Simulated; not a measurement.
**InAs: elastic-constant calculation (part 1 of 2)**

InAs (F-43m, 2 atoms in the cell), computed with DFT, PBEsol, PAW with the program's default frozen-core files, scalar-relativistic; elastic constants from stresses of strained cells, no spin polarisation.

The structure derives from an entry of the Crystallography Open Database. It belongs to a series of runs on one base structure; here: ions clamped, PAW files.

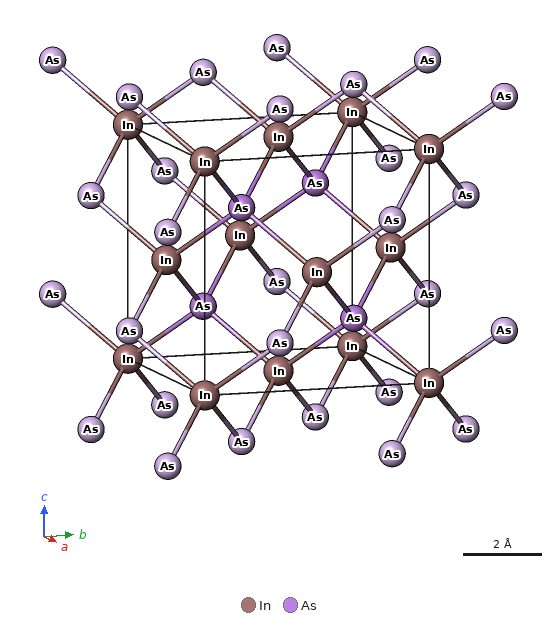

**Figure 1.** The structure (ball-and-stick view of the cell 4 times as large as that of the calculation, set on its symmetry axes, seen at an oblique angle; neighbours outside the cell are drawn fainter). Near neighbours in the crystal (not all of them lie inside the picture): In has 4 As at 2.64 Å; As has 4 In at 2.64 Å.

## Summary

```csv
quantity,value
outcome,converged
space group (tolerance 0.01 Å),F-43m (216)
electrons treated,28
free energy,−10338.8291 eV
Fermi energy,7.733 eV
pressure,−0.02 GPa
largest force (length of the vector),under 0.001 eV/Å
hardware,"1 thread of Arm Neoverse V1, 24 GiB of memory available, shared host"
wall time,4.7 min
peak memory,0.72 GiB
```

## Input
```yaml
crystal:
  lattice:
    - [0.0, 3.04391159038, 3.04391159038]
    - [3.04391159038, 0.0, 3.04391159038]
    - [3.04391159038, 3.04391159038, 0.0]
  atoms:
    - { symbol: In, position: [0.0, 0.0, 0.0] }
    - { symbol: As, position: [0.75, 0.75, 0.75] }
kpoints:
  mp_grid: { grid: [14, 14, 14] }
scf:
  occupations: { method: fermi_dirac, width: 0.1 }
hamiltonian:
  xc: pbesol
  pseudopotentials: { kind: paw }
elastic:
  mode: clamped_ion
  stencil: four_point
  amplitude: 0.008
```

Command:
```bash
dft run input.yaml --threads 1 --pin off --max-ram 2048MiB --backend cpu --events-out ev --progress --plain --runs-dir out
```

## What the program printed
```
Engine: dft, aarch64-unknown-linux-gnu
Pseudopotentials: kind: paw
Pseudopotential: In, paw, valence charge 13, recommended cutoff 420 eV (normal), In.paw
Pseudopotential: As, paw, valence charge 15, recommended cutoff 420 eV (normal), As.paw
Functional definition: PBEsol
  exchange = pbesol_x
  correlation = pbesol_c
Crystal: 2 atoms, lattice volume = 56.406 Å³
Basis set: ecut = 420 eV, 1067 PW (Γ)
Bands: 18, of which v1, the nominal top of the filled ones, is band 14 counted from 1 (13 counted from 0)
Symmetry: 24 space group operations
Space group: F-43m (ITA 216), of the structure as read, at distance tolerance 3.8e-5 Å
k-points: 104 of 2744 (time reversal used)
Non-local potential: In, projectors of the file, l = 0: 2, l = 1: 2, l = 2: 2, l = 3: 2
Non-local potential: As, projectors of the file, l = 0: 2, l = 1: 2, l = 2: 3, l = 3: 1
PAW form: soft (Blöchl's): semilocal exchange-correlation on the pseudo side does not see the compensation charge
PAW frozen core: In, regenerated for the run's functional, and the local potential with it (the file was generated under x = pbe(κ = 0.804, μ = 0.2195149727645171), c = pbe(β = 0.06672455060314922))
PAW frozen core: As, regenerated for the run's functional, and the local potential with it (the file was generated under x = pbe(κ = 0.804, μ = 0.2195149727645171), c = pbe(β = 0.06672455060314922))
PAW one-centre angular grid: In, 590 points (default); XC on 64 Gauss nodes
PAW one-centre angular grid: As, 590 points (default); XC on 64 Gauss nodes
Initial density: superposition of atomic densities (neutral atoms: chi_scale 0, normalization atom), corrected by the library's trained network
Initial wavefunctions: pseudopotential atomic-orbital guess
Functional: x = pbesol(κ = 0.804, μ = 0.12345679012345678), c = pbesol(β = 0.046)
SCF iter   1: F=—  HF=-10338.836712 eV  |F-HF|=—  |Δ(HF+E_count)|=         —  Δρ=4.48e-3  dr2=1.97e-2  ethr=1.77e-3  ⟨swp⟩=5.5  Hψ=9032  notcnv=0
preconditioner: auto → none  [insulator: Δε(μ)=0.593 eV  Ē_g=14.538 eV  σ=0.100 eV  W_gap=0.90  n_scr=14 (ndim 8)  ℏωp=21.0 eV  f_vac=0.112  D(μ)=0.01/eV (n_scr^D=0)  ε∞_Penn≈3.1]
SCF iter   2: F=—  HF=-10338.829216 eV  |F-HF|=—  |Δ(HF+E_count)|=   7.50e-3  Δρ=1.49e-3  dr2=1.09e-3  ethr=7.04e-5  ⟨swp⟩=2.0  Hψ=3509  notcnv=0
SCF iter   3: F=—  HF=-10338.829038 eV  |F-HF|=—  |Δ(HF+E_count)|=   1.78e-4  Δρ=4.93e-4  dr2=1.52e-4  ethr=3.91e-6  ⟨swp⟩=2.0  Hψ=3328  notcnv=0
SCF iter   4: F=—  HF=-10338.829069 eV  |F-HF|=—  |Δ(HF+E_count)|=   3.06e-5  Δρ=2.08e-4  dr2=1.58e-5  ethr=5.43e-7  ⟨swp⟩=2.0  Hψ=2258  notcnv=0
SCF iter   5: F=—  HF=-10338.829083 eV  |F-HF|=—  |Δ(HF+E_count)|=   1.46e-5  Δρ=1.83e-5  dr2=1.24e-7  ethr=5.64e-8  ⟨swp⟩=2.0  Hψ=2264  notcnv=0
SCF iter   6: F=—  HF=-10338.829082 eV  |F-HF|=—  |Δ(HF+E_count)|=   1.22e-6  Δρ=6.83e-6  dr2=1.71e-8  ethr=4.43e-10  ⟨swp⟩=2.0  Hψ=3337  notcnv=0
SCF iter   7: F=—  HF=-10338.829082 eV  |F-HF|=—  |Δ(HF+E_count)|=   1.19e-8  Δρ=8.06e-7  dr2=4.30e-10  ethr=6.11e-11  ⟨swp⟩=2.0  Hψ=3329  notcnv=0
SCF iter   8: F=—  HF=-10338.829082 eV  |F-HF|=—  |Δ(HF+E_count)|=  1.09e-10  Δρ=2.11e-7  dr2=2.03e-11  ethr=1.54e-12  ⟨swp⟩=2.0  Hψ=3335  notcnv=0
SCF iter   9: F=—  HF=-10338.829082 eV  |F-HF|=—  |Δ(HF+E_count)|=  2.18e-11  Δρ=6.15e-8  dr2=1.52e-12  ethr=7.27e-14 (applied; sched 1.00e-12)  ⟨swp⟩=3.0  Hψ=2842  notcnv=0
SCF iter  10: F=-10338.829082 eV  HF=-10338.829082 eV  |F-HF|=5.46e-12  |Δ(HF+E_count)|=  1.82e-12  Δρ=7.21e-9  dr2=2.07e-14  ethr=1.00e-12  ⟨swp⟩=3.1  Hψ=6899  notcnv=0
SCF 1 converged in 10 iterations: F = -10338.829082 eV  dr2 = 2.07e-14
  greatest PAW one-centre occupation: 0.999 electrons in one spin orbital (limit 2), on the As atom at site 1 (counted from 0), in its partial waves of l = 2
Crystal: 2 atoms, lattice volume = 55.504 Å³
Symmetry: 8 space group operations
k-points: 244 of 2744 (time reversal used)
Initial density: handed on by an earlier stage of this run
Initial wavefunctions: those handed on with the density
iter 1 solved again at ethr=1.33e-6 eV; its pass at ethr=3.10e-3 eV (dr2=3.71e-4 eV) is discarded
SCF iter   1: F=—  HF=-10338.825662 eV  |F-HF|=—  |Δ(HF+E_count)|=         —  Δρ=7.39e-4  dr2=3.70e-4  ethr=1.33e-6  ⟨swp⟩=2.1  Hψ=28343  notcnv=0
preconditioner: auto → none  [insulator: Δε(μ)=0.609 eV  Ē_g=14.629 eV  σ=0.100 eV  W_gap=0.90  n_scr=14 (ndim 8)  ℏωp=21.1 eV  f_vac=0.085  D(μ)=0.01/eV (n_scr^D=0)  ε∞_Penn≈3.1]
SCF iter   2: F=—  HF=-10338.825611 eV  |F-HF|=—  |Δ(HF+E_count)|=   5.07e-5  Δρ=3.39e-4  dr2=5.37e-5  ethr=1.32e-6  ⟨swp⟩=2.0  Hψ=5133  notcnv=0
SCF iter   3: F=—  HF=-10338.825616 eV  |F-HF|=—  |Δ(HF+E_count)|=   4.71e-6  Δρ=1.05e-4  dr2=7.96e-6  ethr=1.92e-7  ⟨swp⟩=2.1  Hψ=7798  notcnv=0
SCF iter   4: F=—  HF=-10338.825614 eV  |F-HF|=—  |Δ(HF+E_count)|=   1.82e-6  Δρ=2.56e-5  dr2=2.18e-7  ethr=2.84e-8  ⟨swp⟩=2.0  Hψ=7809  notcnv=0
SCF iter   5: F=—  HF=-10338.825614 eV  |F-HF|=—  |Δ(HF+E_count)|=   2.38e-7  Δρ=4.47e-6  dr2=6.88e-9  ethr=7.79e-10  ⟨swp⟩=2.4  Hψ=5927  notcnv=0
SCF iter   6: F=—  HF=-10338.825614 eV  |F-HF|=—  |Δ(HF+E_count)|=   5.85e-9  Δρ=1.20e-6  dr2=6.14e-10  ethr=2.46e-11  ⟨swp⟩=2.0  Hψ=7816  notcnv=0
SCF iter   7: F=—  HF=-10338.825614 eV  |F-HF|=—  |Δ(HF+E_count)|=  1.58e-10  Δρ=2.48e-7  dr2=2.16e-11  ethr=2.19e-12  ⟨swp⟩=2.0  Hψ=7808  notcnv=0
SCF iter   8: F=—  HF=-10338.825614 eV  |F-HF|=—  |Δ(HF+E_count)|=  2.73e-11  Δρ=2.78e-8  dr2=2.49e-13  ethr=7.72e-14 (applied; sched 1.00e-12)  ⟨swp⟩=2.0  Hψ=5381  notcnv=0
SCF iter   9: F=-10338.825614 eV  HF=-10338.825614 eV  |F-HF|=0.00e0  |Δ(HF+E_count)|=  3.64e-12  Δρ=2.40e-9  dr2=2.21e-15  ethr=1.00e-12  ⟨swp⟩=4.2  Hψ=13698  notcnv=0
SCF 2 converged in 9 iterations: F = -10338.825614 eV  dr2 = 2.21e-15
Crystal: 2 atoms, lattice volume = 57.309 Å³
Basis set: ecut = 420 eV, 1107 PW (Γ)
iter 1 solved again at ethr=1.81e-9 eV; its pass at ethr=3.10e-3 eV (dr2=5.08e-7 eV) is discarded
SCF iter   1: F=—  HF=-10338.825461 eV  |F-HF|=—  |Δ(HF+E_count)|=         —  Δρ=3.57e-5  dr2=5.00e-7  ethr=1.81e-9  ⟨swp⟩=3.1  Hψ=25395  notcnv=0
preconditioner: auto → none  [insulator: Δε(μ)=0.545 eV  Ē_g=14.490 eV  σ=0.100 eV  W_gap=0.88  n_scr=14 (ndim 8)  ℏωp=20.8 eV  f_vac=0.101  D(μ)=0.02/eV (n_scr^D=0)  ε∞_Penn≈3.1]
SCF iter   2: F=—  HF=-10338.825462 eV  |F-HF|=—  |Δ(HF+E_count)|=   1.47e-6  Δρ=1.82e-5  dr2=1.10e-7  ethr=1.78e-9  ⟨swp⟩=1.0  Hψ=4392  notcnv=0
SCF iter   3: F=—  HF=-10338.825463 eV  |F-HF|=—  |Δ(HF+E_count)|=   5.11e-7  Δρ=1.89e-6  dr2=1.62e-9  ethr=3.93e-10  ⟨swp⟩=2.1  Hψ=5368  notcnv=0
SCF iter   4: F=—  HF=-10338.825463 eV  |F-HF|=—  |Δ(HF+E_count)|=  8.80e-10  Δρ=5.97e-7  dr2=1.61e-10  ethr=5.79e-12  ⟨swp⟩=2.0  Hψ=7809  notcnv=0
SCF iter   5: F=—  HF=-10338.825463 eV  |F-HF|=—  |Δ(HF+E_count)|=  1.60e-10  Δρ=1.96e-7  dr2=2.92e-11  ethr=5.76e-13 (applied; sched 1.00e-12)  ⟨swp⟩=2.0  Hψ=7810  notcnv=0
SCF iter   6: F=—  HF=-10338.825463 eV  |F-HF|=—  |Δ(HF+E_count)|=  1.82e-12  Δρ=5.69e-8  dr2=9.91e-13  ethr=1.04e-13 (applied; sched 1.00e-12)  ⟨swp⟩=2.0  Hψ=6589  notcnv=0
SCF iter   7: F=-10338.825463 eV  HF=-10338.825463 eV  |F-HF|=3.64e-12  |Δ(HF+E_count)|=  1.82e-12  Δρ=1.04e-8  dr2=3.23e-14  ethr=1.00e-12  ⟨swp⟩=4.9  Hψ=15915  notcnv=0
SCF 3 converged in 7 iterations: F = -10338.825463 eV  dr2 = 3.23e-14
Crystal: 2 atoms, lattice volume = 56.857 Å³
SCF iter   1: F=—  HF=-10338.828139 eV  |F-HF|=—  |Δ(HF+E_count)|=         —  Δρ=3.65e-6  dr2=1.76e-10  ethr=1.00e-12  ⟨swp⟩=9.0  Hψ=33019  notcnv=0
preconditioner: auto → none  [insulator: Δε(μ)=0.578 eV  Ē_g=14.525 eV  σ=0.100 eV  W_gap=0.89  n_scr=14 (ndim 8)  ℏωp=20.9 eV  f_vac=0.097  D(μ)=0.01/eV (n_scr^D=0)  ε∞_Penn≈3.1]
SCF iter   2: F=—  HF=-10338.828139 eV  |F-HF|=—  |Δ(HF+E_count)|=   6.85e-8  Δρ=1.82e-6  dr2=4.39e-11  ethr=6.28e-13 (applied; sched 1.00e-12)  ⟨swp⟩=1.0  Hψ=6366  notcnv=0
SCF iter   3: F=—  HF=-10338.828139 eV  |F-HF|=—  |Δ(HF+E_count)|=   2.28e-8  Δρ=9.12e-8  dr2=7.40e-13  ethr=1.57e-13 (applied; sched 1.00e-12)  ⟨swp⟩=1.2  Hψ=4538  notcnv=0
SCF iter   4: F=-10338.828139 eV  HF=-10338.828139 eV  |F-HF|=0.00e0  |Δ(HF+E_count)|=  5.09e-11  Δρ=1.08e-8  dr2=2.92e-14  ethr=1.00e-12  ⟨swp⟩=5.0  Hψ=16361  notcnv=0
SCF 4 converged in 4 iterations: F = -10338.828139 eV  dr2 = 2.92e-14
Crystal: 2 atoms, lattice volume = 55.955 Å³
SCF iter   1: F=—  HF=-10338.828249 eV  |F-HF|=—  |Δ(HF+E_count)|=         —  Δρ=2.99e-6  dr2=1.17e-10  ethr=1.00e-12  ⟨swp⟩=9.3  Hψ=33528  notcnv=0
preconditioner: auto → none  [insulator: Δε(μ)=0.608 eV  Ē_g=14.595 eV  σ=0.100 eV  W_gap=0.90  n_scr=14 (ndim 8)  ℏωp=21.1 eV  f_vac=0.091  D(μ)=0.01/eV (n_scr^D=0)  ε∞_Penn≈3.1]
SCF iter   2: F=—  HF=-10338.828249 eV  |F-HF|=—  |Δ(HF+E_count)|=   4.85e-8  Δρ=1.50e-6  dr2=2.88e-11  ethr=4.19e-13 (applied; sched 1.00e-12)  ⟨swp⟩=1.0  Hψ=6357  notcnv=0
SCF iter   3: F=—  HF=-10338.828249 eV  |F-HF|=—  |Δ(HF+E_count)|=   1.62e-8  Δρ=6.40e-8  dr2=1.14e-12  ethr=1.03e-13 (applied; sched 1.00e-12)  ⟨swp⟩=2.0  Hψ=4925  notcnv=0
SCF iter   4: F=-10338.828249 eV  HF=-10338.828249 eV  |F-HF|=1.82e-12  |Δ(HF+E_count)|=  1.46e-11  Δρ=3.84e-9  dr2=9.39e-15  ethr=1.00e-12  ⟨swp⟩=3.0  Hψ=17527  notcnv=0
SCF 5 converged in 4 iterations: F = -10338.828249 eV  dr2 = 9.39e-15
Crystal: 2 atoms, lattice volume = 56.402 Å³
Basis set: ecut = 420 eV, 1079 PW (Γ)
Symmetry: 4 space group operations
k-points: 428 of 2744 (time reversal used)
iter 1 solved again at ethr=8.07e-7 eV; its pass at ethr=3.10e-3 eV (dr2=2.26e-4 eV) is discarded
```
